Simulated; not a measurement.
# Single-point calculation, with input and output: BSi3H8F (charge +4)

System: BSi3H8F, charge +4.
Method: RKS B3LYP/cc-pVTZ.

Some settings of this run were made unusual or wrong on purpose. The geometry comes from this level: PBE0-D4/def2-TZVP. Figures and captions count atoms from 1; the log counts them from 0 in places.

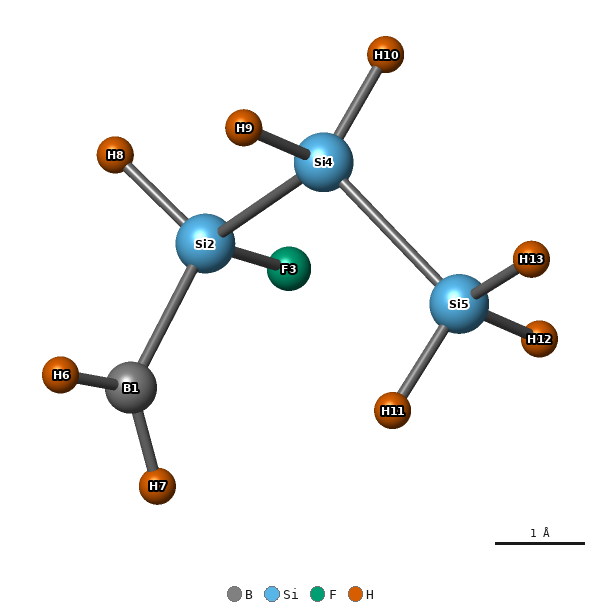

*The input geometry (ball-and-stick view, seen at a tilt; atoms are numbered from 1 in the order of the input).*

Bond lengths as drawn: B–H 1.19 to 1.20 Å, B–Si 1.99 Å, F–Si 1.61 Å, H–Si 1.49 Å and Si–Si 2.34 to 2.36 Å.

### The input
```yaml
crystal:
  periodic: [false, false, false]
  atoms:
    - {symbol: B, position_ang: [0.561042, -0.811469, 2.098483]}
    - {symbol: Si, position_ang: [-0.187394, 0.905790, 1.433051]}
    - {symbol: F, position_ang: [-1.787653, 1.032534, 1.585941]}
    - {symbol: Si, position_ang: [0.340335, 1.001598, -0.862927]}
    - {symbol: Si, position_ang: [-0.506427, -0.889135, -1.946141]}
    - {symbol: H, position_ang: [1.751473, -0.935846, 2.114123]}
    - {symbol: H, position_ang: [-0.106260, -1.752119, 2.408908]}
    - {symbol: H, position_ang: [0.410599, 2.079490, 2.130840]}
    - {symbol: H, position_ang: [1.825376, 1.026477, -0.986549]}
    - {symbol: H, position_ang: [-0.209653, 2.249152, -1.462809]}
    - {symbol: H, position_ang: [0.048296, -2.102537, -1.284054]}
    - {symbol: H, position_ang: [-1.987864, -0.922845, -1.829262]}
    - {symbol: H, position_ang: [-0.131471, -0.915891, -3.384904]}
basis:
  gaussian: {orbitals: cc-pVTZ}
total_charge: 4
hamiltonian: {xc: {name: B3LYP}}
output: {forces: true}
```

Run on 4 threads of Intel Xeon, 15 GiB of memory available, shared host.

Command:
```bash
dft run in.yaml --threads 4 --pin off --events-out ev --progress --plain --max-ram 10444MiB
```

### Log
```
Functional definition: B3LYP
  name "B3LYP"
  cite "Stephens, Devlin, Chabalowski & Frisch, J. Phys. Chem. 98, 11623 (1994) doi:10.1021/j100096a001"
  cite "Becke, Phys. Rev. A 38, 3098 (1988) doi:10.1103/PhysRevA.38.3098"
  cite "Lee, Yang & Parr, Phys. Rev. B 37, 785 (1988) doi:10.1103/PhysRevB.37.785"
  cite "Vosko, Wilk & Nusair, Can. J. Phys. 58, 1200 (1980) doi:10.1139/p80-159"
  parameter a0 = 0.2
  parameter ax = 0.72
  parameter ac = 0.81
  exchange = (1 - a0 - ax)*slater_x + ax*b88_x + a0*exact_x
  correlation = (1 - ac)*vwn_rpa_c + ac*lyp_c
1690 factors; their error is unknown
mean field evaluation 1: about -27027.8397 eV, gradient 1.4e2 eV
mean field evaluation 2: about -25724.6090 eV, gradient 4.3e2 eV
mean field evaluation 4: about -27043.8723 eV, gradient 8.2e1 eV
mean field evaluation 8: about -27084.6204 eV, gradient 3.0e1 eV
mean field evaluation 16: about -27089.1688 eV, gradient 3.5e-1 eV
mean field evaluation 32: about -27089.2208 eV, gradient 3.8e-4 eV
mean field evaluation 64: about -27089.0050 eV, gradient 4.5e0 eV
mean field -27089.22077422 eV, -995.5105017194 hartree, gradient 3.0e-5 eV, S^2 0.000000; 5 other end points of the search recorded, 0 dependent functions left out
the calculation of the forces begins
reference -27089.22109140 eV, -995.5105133753 hartree; 30, 30 occupied and 244, 244 virtual orbitals, 1690 factors
Total energy: -27089.22109140 eV, -995.5105133753 hartree
Atom 0 at     0.561042    -0.811469     2.098483 Å, force     2.606812    -5.035756     1.614687 eV/Å
Atom 1 at    -0.187394     0.905790     1.433051 Å, force    -5.298259     2.347599     2.152414 eV/Å
Atom 2 at    -1.787653     1.032534     1.585941 Å, force     2.060509    -0.392744    -0.410117 eV/Å
Atom 3 at     0.340335     1.001598    -0.862927 Å, force     2.888673     3.476115    -1.114145 eV/Å
Atom 4 at    -0.506427    -0.889135    -1.946141 Å, force    -2.435627    -5.520658    -2.294997 eV/Å
Atom 5 at     1.751473    -0.935846     2.114123 Å, force     1.006685     1.584827    -0.379824 eV/Å
Atom 6 at    -0.106260    -1.752119     2.408908 Å, force    -2.103158     0.267210     0.116264 eV/Å
Atom 7 at     0.410599     2.079490     2.130840 Å, force     0.886248     1.089134     0.346671 eV/Å
Atom 8 at     1.825376     1.026477    -0.986549 Å, force     0.615613    -0.733409     0.051294 eV/Å
Atom 9 at    -0.209653     2.249152    -1.462809 Å, force    -1.242826     0.503419    -0.289851 eV/Å
Atom 10 at     0.048296    -2.102537    -1.284054 Å, force     1.094881     0.072336     0.857693 eV/Å
Atom 11 at    -1.987864    -0.922845    -1.829262 Å, force    -1.163819     1.286526     0.623754 eV/Å
Atom 12 at    -0.131471    -0.915891    -3.384904 Å, force     1.084266     1.055400    -1.273843 eV/Å
Dipole moment:     1.233119    -0.766437    -0.388295 e Å
```

### What the run reported

```json
{"quantity": "outcome", "value": "converged"}
{"quantity": "total energy", "value": "−27089.2211 eV"}
{"quantity": "SCF solution under orbital rotations", "value": "stable"}
{"quantity": "largest force (length of the vector)", "value": "6.456 eV/Å"}
{"quantity": "wall time", "value": "13 s (CPU time 49 s)"}
{"quantity": "peak memory", "value": "1 GiB"}
```

### What went wrong

A setting was made wrong on purpose: charge. The run converged all the same; its numbers are those of the faulty input and shouldn't be used.
